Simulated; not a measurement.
# Sensitivity of the G0W0 gap of GeAs (layers cut from the bulk crystal)

A base run on GeAs (layers cut from the bulk crystal), then changed inputs.

Calculated with an electronic-structure code; G0W0 on PBE, plane waves, PAW; PAW set soft_1.

**1. Starting point**

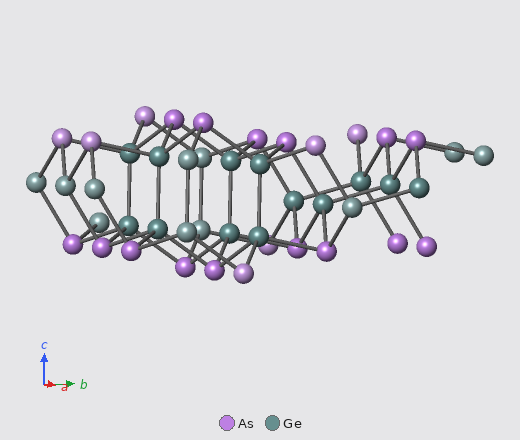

The cell as given, from the side, with the c axis up (arsenic purple, germanium teal). 2×1×1 cells are drawn. Some periodic images of atoms are drawn too.

The cell holds 12 atoms: 6 As and 6 Ge. Cell: a = 3.777 Å, b = 11.104 Å, c = 33.400 Å, α = 90.0°, β = 90.0°, γ = 80.2°. It derives from GeAs. Vacuum lies along c.

Coordinates:

```cif
data_structure
_symmetry_space_group_name_H-M 'P 1'
_symmetry_Int_Tables_number 1
_cell_length_a 3.7770
_cell_length_b 11.1043
_cell_length_c 33.4000
_cell_angle_alpha 90.000
_cell_angle_beta 90.000
_cell_angle_gamma 80.217
_cell_volume 1380.45
loop_
_atom_site_label
_atom_site_type_symbol
_atom_site_fract_x
_atom_site_fract_y
_atom_site_fract_z
_atom_site_occupancy
As1 As 0.33779 0.32402 0.42385 1
As2 As 0.68036 0.63850 0.44391 1
As3 As 0.99539 0.00861 0.44616 1
Ge4 Ge 0.79000 0.41943 0.45962 1
Ge5 Ge 0.42954 0.14055 0.46642 1
Ge6 Ge 0.16261 0.67424 0.49035 1
Ge7 Ge 0.05471 0.89040 0.50965 1
Ge8 Ge 0.78778 0.42410 0.53358 1
Ge9 Ge 0.42732 0.14521 0.54038 1
As10 As 0.22193 0.55603 0.55384 1
As11 As 0.53696 0.92615 0.55609 1
As12 As 0.87953 0.24062 0.57615 1
```

The structure was relaxed with PBE-D3(BJ). The runs that relaxed it are not among those shown. The Coulomb interaction is cut off across the vacuum.

**2. The base run: 4×2×1 mesh, 439 empty bands, screening to 27 eV, PAW set soft_1 files**

G0W0 replaces the xc potential by the self-energy, built once from these orbitals. Only a window of levels is corrected, while the sums run over the empty bands that the input names. This step takes PAW set soft_1 files.

File input.yaml:

```yaml
crystal:
  lattice:
    - [3.7769967019, 0.001465152, 0.0]
    - [1.8825768988, 10.9435206287, 0.0]
    - [0.0, 0.0, 33.4]
  atoms:
    - { symbol: As, position: [0.3377932752, 0.3240235495, 0.4238477676] }
    - { symbol: As, position: [0.6803630536, 0.6384978353, 0.4439138007] }
    - { symbol: As, position: [0.9953920771, 0.0086120656, 0.4461584969] }
    - { symbol: Ge, position: [0.7899995234, 0.4194309707, 0.4596190382] }
    - { symbol: Ge, position: [0.4295426329, 0.1405492731, 0.4664212693] }
    - { symbol: Ge, position: [0.1626127638, 0.6742427213, 0.4903504777] }
    - { symbol: Ge, position: [0.0547098829, 0.8904017854, 0.5096495223] }
    - { symbol: Ge, position: [0.7877800137, 0.4240952335, 0.5335787307] }
    - { symbol: Ge, position: [0.4273231233, 0.145213536, 0.5403809618] }
    - { symbol: As, position: [0.2219305696, 0.556032441, 0.5538415031] }
    - { symbol: As, position: [0.5369595931, 0.9261466714, 0.5560861993] }
    - { symbol: As, position: [0.8795293714, 0.2406209572, 0.5761522324] }
  periodic: [true, true, false]
kpoints:
  mp_grid: { grid: [4, 2, 1] }
hamiltonian:
  xc: pbe
  pseudopotentials: { kind: paw, paw: { folder: soft_1 } }
scf:
  occupations: { method: fixed }
gw:
  n_empty_bands: 439
  ecut_chi: 27.0
  qp_bands: [v4, c4]
  qp_kpoints: band_edges
  screening: { model: contour_deformation }
```

The run is started by

```bash
> dft run input.yaml --threads 4 --pin off --max-ram 17510MiB --backend cpu --events-out ev --progress --plain --runs-dir out
```

Numbers of over 12 decimals in the logs are rounded to 6 here.

Output:

```text
Engine: dft, x86_64-unknown-linux-gnu
Pseudopotentials: kind: paw
Pseudopotential: As, paw, valence charge 15, recommended cutoff 420 eV (normal), soft_1/As.paw
Pseudopotential: Ge, paw, valence charge 14, recommended cutoff 420 eV (normal), soft_1/Ge.paw
Functional definition: PBE
  parameter kappa = 0.804
  parameter beta = 0.066725
  exchange = pbe_x(kappa = kappa, mu = beta*pi^2/3)
  correlation = pbe_c(beta = beta)
Crystal: 12 atoms, lattice volume = 1380.451 Å³
Basis set: ecut = 420 eV, 27097 PW (Γ)
Bands: 105, of which v1, the nominal top of the filled ones, is band 87 counted from 1 (86 counted from 0)
Symmetry: 2 space group operations
Space group: P-1 (ITA 2), of the structure as read, at distance tolerance 1.1e-4 Å
k-points: 6 of 8
Non-local potential: As, projectors of the file, l = 0: 2, l = 1: 2, l = 2: 3, l = 3: 1
Non-local potential: Ge, projectors of the file, l = 0: 2, l = 1: 2, l = 2: 3, l = 3: 1
PAW form: soft (Blöchl's): semilocal exchange-correlation on the pseudo side does not see the compensation charge
PAW one-centre angular grid: As, 590 points (default); XC on 64 Gauss nodes
PAW one-centre angular grid: Ge, 590 points (default); XC on 64 Gauss nodes
Initial density: superposition of atomic densities (neutral atoms: chi_scale 0, normalization atom)
Initial wavefunctions: pseudopotential atomic-orbital guess
Functional: x = pbe(κ = 0.804, μ = 0.219515), c = pbe(β = 0.066725)
iter 1 solved again at ethr=1.56e-3 eV; its pass at ethr=3.10e-3 eV (dr2=2.72e0 eV) is discarded
SCF iter   1: F=—  HF=-54907.418670 eV  |F-HF|=—  |Δ(HF+E_count)|=         —  Δρ=1.45e-2  dr2=2.72e0  ethr=1.56e-3  ⟨swp⟩=1.3  Hψ=2904  notcnv=0  defer=76
preconditioner: auto → Resta (q_TF=auto, 1.932 Å⁻¹)  ε∞=1.7  [insulator: Δε(μ)=1.508 eV  Ē_g=9.107 eV  n_scr=166 (ndim 8)  ℏωp=7.3 eV  f_vac=0.759  ε∞_Penn≈1.7  vacuum switching on, ρ_ref=6.0e-3 e/Å³]
SCF iter   2: F=—  HF=-54907.049246 eV  |F-HF|=—  |Δ(HF+E_count)|=   3.69e-1  Δρ=7.60e-3  dr2=6.15e-1  ethr=1.56e-3  ⟨swp⟩=3.0  Hψ=777  notcnv=0  defer=94
SCF iter   3: F=—  HF=-54907.099654 eV  |F-HF|=—  |Δ(HF+E_count)|=   5.04e-2  Δρ=2.62e-3  dr2=6.26e-1  ethr=3.54e-4  ⟨swp⟩=4.3  Hψ=854  notcnv=0  defer=96
SCF iter   4: F=—  HF=-54906.997014 eV  |F-HF|=—  |Δ(HF+E_count)|=   1.03e-1  Δρ=7.72e-4  dr2=2.98e-2  ethr=3.54e-4  ⟨swp⟩=3.8  Hψ=874  notcnv=0  defer=94
SCF iter   5: F=—  HF=-54906.992993 eV  |F-HF|=—  |Δ(HF+E_count)|=   4.02e-3  Δρ=3.38e-4  dr2=2.03e-3  ethr=1.71e-5  ⟨swp⟩=3.8  Hψ=853  notcnv=0  defer=96
SCF iter   6: F=—  HF=-54906.993553 eV  |F-HF|=—  |Δ(HF+E_count)|=   5.60e-4  Δρ=1.81e-4  dr2=5.64e-4  ethr=1.17e-6  ⟨swp⟩=3.0  Hψ=844  notcnv=0  defer=96
[...]
E_nonlocal   = -1052.050212
  E_hartree    = 223846.352367
  E_xc         = -848.679893
  E_vxc        = -827.717583  (∫ρ·V_xc dr)
  E_paw        = -24160.573378  (= ΣΔE_a)
  E_vpaw       = -2422.605352  (= ΣTr[D̂ρ^β])
  E_aug_tail   = 0.000049  (compensation charges beyond the density's cutoff)
  E_ewald      = 195416.276913
  E_smearing   = -0.000000  (= −TS)
  E_closure    = -0.000000  (closes the sum)
  Σ components = -54906.993803   (vs F -54906.993803, Δ=0.00e0)
--- Band table (eV; the first three rows and the last of 6) ---
  k-point 0: bands = [... 83 lower, -5.7212, -5.6452, -5.5287, -5.4528, -3.6515, -3.6372, -3.4106, -3.0907, ... 14 higher]
  k-point 1: bands = [... 83 lower, -5.6307, -5.4688, -5.3536, -5.1297, -3.6146, -3.5631, -3.3717, -3.0771, ... 14 higher]
  k-point 2: bands = [... 83 lower, -6.2962, -6.1464, -5.9820, -5.7218, -3.0666, -2.8707, -2.7972, -2.5325, ... 14 higher]
  k-point 5: bands = [... 83 lower, -6.6243, -6.5569, -6.1507, -6.1113, -3.5587, -3.3321, -3.2630, -2.6380, ... 14 higher]
  ° read free of the cell's end (the report's vacuum.weakly_bound_levels)
--- G₀W₀: contour deformation, 6 samples at zero and on the imaginary axis and 1 off it, 8 q-points, 439 empty bands' worth ---
  eigenvalues of the whole cell's RPA ε∞ on this k-mesh (on a slab, of 1 + 4πα/V) = 1.1874, 3.8138, 5.0288; static W/v taken at q = 0 is 0.449309
  gw.qp_kpoints: band_edges: 5 of 6 stored k-points solved, in 1 pass; an edge of the gap read off the rows below is read off those points alone
    valence top: of the k-points left out ik 2 came nearest to being solved in a further pass, in band 87 (counted from 1, as in the quasiparticle table): it holds the edge there only if its correction is more favourable than any solved in that band by at least 0.592 eV; those differ by 0.157 eV
    conduction bottom: of the k-points left out ik 2 came nearest to being solved in a further pass, in band 88 (counted from 1, as in the quasiparticle table): it holds the edge there only if its correction is more favourable than any solved in that band by at least 0.549 eV; those differ by 0.147 eV
    ik  band        ε_KS         Σx   Σc(E_QP)       V_xc       Z   E_QP_lin       E_QP  E_QP is
     0    84     -5.7212   -16.1063     1.8515   -14.3006  0.7361    -5.6754    -5.6753  root
     0    85     -5.6452   -16.1743     1.8015   -14.4229  0.7368    -5.5951    -5.5950  root
     0    86     -5.5287   -16.1620     1.8106   -14.4166  0.7383    -5.4636    -5.4635  root
     0    87     -5.4528   -14.4869     1.4979   -12.9534  0.7368    -5.4885    -5.4885  root
     0    88     -3.6515    -9.1914    -2.9845   -12.9482  0.7558    -2.8585    -2.8791  root
     0    89     -3.6372    -8.2934    -2.9585   -11.8986  0.7520    -2.9766    -2.9904  root
     0    90     -3.4106    -9.4715    -2.8978   -13.1738  0.7444    -2.5815    -2.6060  root
     0    91     -3.0907    -8.4200    -3.1269   -12.2482  0.7477    -2.3712    -2.3895  root
[...]
5    88     -3.5587    -9.0336    -2.8547   -12.6200  0.7492    -2.8084    -2.8270  root
     5    89     -3.3321    -9.3009    -2.9089   -12.9765  0.7497    -2.5448    -2.5654  root
     5    90     -3.2630    -8.8870    -2.9673   -12.6101  0.7454    -2.4859    -2.5073  root
     5    91     -2.6380    -7.7110    -3.1617   -11.4459  0.7483    -2.0529    -2.0647  root
[key lines of the parts left out:]
SCF converged after 11 iterations
Free energy (F): -54906.993803 eV
Fermi energy:    -5.129690 eV
```

The job ended after 5.3 min (4 threads of Intel Xeon Platinum 8488C (Sapphire Rapids), shared host; peak memory 9.3 GiB; 20 min of CPU time).

Reading the cycles: dr2 is the Hartree energy of the density residual (eV), the measure of convergence; HF is the Harris–Foulkes estimate of the energy, which meets the free energy F at convergence.

Numbers from this step:

```yaml
bands_summed: 526
plane_waves_in_the_screening_matrix: 453
q_points_in_the_mesh: 8
g0w0_gap_on_the_mesh: 2.038 eV
k_of_the_valence_top: 0, -0.5, 0
k_of_the_conduction_bottom: 0, 0, 0
starting_gap_on_the_mesh: 1.478 eV
z_at_the_valence_top: 0.7464
z_at_the_conduction_bottom: 0.7520
least_direct_g0w0_gap_on_the_computed_points: 2.175 eV
```

The gap on the mesh goes from 1.48 eV to 2.04 eV, a correction of +0.56 eV. Between the two edge states, bare exchange in place of the xc potential would open the gap by 4.92 eV, and correlation takes back 4.38 eV.

**3. Variant: frequency model**

input.yaml, as its differences from that of step 2:

```diff
@@ -31,2 +31,2 @@
   qp_kpoints: band_edges
-  screening: { model: contour_deformation }
+  screening: { model: godby_needs }
```

Output:

```text
[... 9 set-up lines as in the run before ...]
Crystal: 12 atoms, lattice volume = 1380.451 Å³
Basis set: ecut = 420 eV, 27097 PW (Γ)
Bands: 105, of which v1, the nominal top of the filled ones, is band 87 counted from 1 (86 counted from 0)
[... 2 set-up lines as in the run before ...]
k-points: 6 of 8
[... 8 set-up lines as in the run before ...]
iter 1 solved again at ethr=1.56e-3 eV; its pass at ethr=3.10e-3 eV (dr2=2.72e0 eV) is discarded
[...]
SCF converged after 11 iterations
Free energy (F): -54906.993803 eV
Harris-Foulkes:  -54906.993803 eV  (|F-HF|=1.16e-8)
Internal energy: -54906.993803 eV  (E = F + TS)
E sigma→0 (E₀):  -54906.993803 eV
Fermi energy:    -5.129690 eV
--- Per-component energies (eV) ---
  E_band       = -4717.978844
  E_kinetic    = 1135.140287
  E_local      = -449243.459936  (includes V_loc(G=0)·N_el)
  E_nonlocal   = -1052.050212
  E_hartree    = 223846.352367
  E_xc         = -848.679893
  E_vxc        = -827.717583  (∫ρ·V_xc dr)
  E_paw        = -24160.573378  (= ΣΔE_a)
  E_vpaw       = -2422.605352  (= ΣTr[D̂ρ^β])
  E_aug_tail   = 0.000049  (compensation charges beyond the density's cutoff)
  E_ewald      = 195416.276913
  E_smearing   = -0.000000  (= −TS)
  E_closure    = -0.000000  (closes the sum)
  Σ components = -54906.993803   (vs F -54906.993803, Δ=0.00e0)
--- Band table (eV; the first three rows and the last of 6) ---
  k-point 0: bands = [... 83 lower, -5.7212, -5.6452, -5.5287, -5.4528, -3.6515, -3.6372, -3.4106, -3.0907, ... 14 higher]
  k-point 1: bands = [... 83 lower, -5.6307, -5.4688, -5.3536, -5.1297, -3.6146, -3.5631, -3.3717, -3.0771, ... 14 higher]
  k-point 2: bands = [... 83 lower, -6.2962, -6.1464, -5.9820, -5.7218, -3.0666, -2.8707, -2.7972, -2.5325, ... 14 higher]
  k-point 5: bands = [... 83 lower, -6.6243, -6.5569, -6.1507, -6.1113, -3.5587, -3.3321, -3.2630, -2.6380, ... 14 higher]
  ° read free of the cell's end (the report's vacuum.weakly_bound_levels)
Error: SIGTERM received: cancelled by the caller after 3 completed screening wavevectors, in an analysis behind the self-consistent cycle: that cycle's result was reported, and what else the deck asks for behind it is given out only as far as it was finished by then, or is formed of that: a new run makes the rest, from the state that this one saved, where it saved one
```

Run time: 4.3 min. Hardware: 4 threads; peak memory 9.3 GiB.

Against the base:

```csv
setting,base,variant
frequency model,contour deformation,plasmon pole
```

The run was cut off at the time limit after its SCF cycle had converged; no result of it is taken.

The program's message: “Error: SIGTERM received: cancelled by the caller after 3 completed screening wavevectors, in an analysis behind the self-consistent cycle: that cycle's result was reported, and what else the deck asks …”

**4. Results**

| Item | Value |
| --- | --- |
| base | 2.04 eV, 5.3 min |
| frequency model | timeout, 4.3 min |

**Reading.** Frequency model: the run ended as timeout. All runs here use a coarse mesh and modest cutoffs; they test settings and are not final values. Mesh or cutoff lie under what a gap needs, so these runs test behaviour and cost; their gaps are not to be quoted. The mesh in the plane is coarse for a sheet; gap and any exciton binding can still move on denser ones. The many-body steps are scalar-relativistic: spin-orbit coupling is not in them.

[Paths, hosts, dates, memory and timing lines, banners, echoed tables and standing remarks are left out of the program output.]

[Logs are printed without paths, hosts, clocks, repeated set-up lines and the standing remarks that a program may print on its own settings, such as how far it seeks lower states.]

[Runs of the session that timed out or met a known fault of the program may be left out.]

[Cells called generated may have been cut or substituted from an entry of the Crystallography Open Database or the Materials Project.]

[Hosts, paths, dates, database ids (printed as entryN), source tags and the programs' standing remarks are cut or masked in the printed files.]
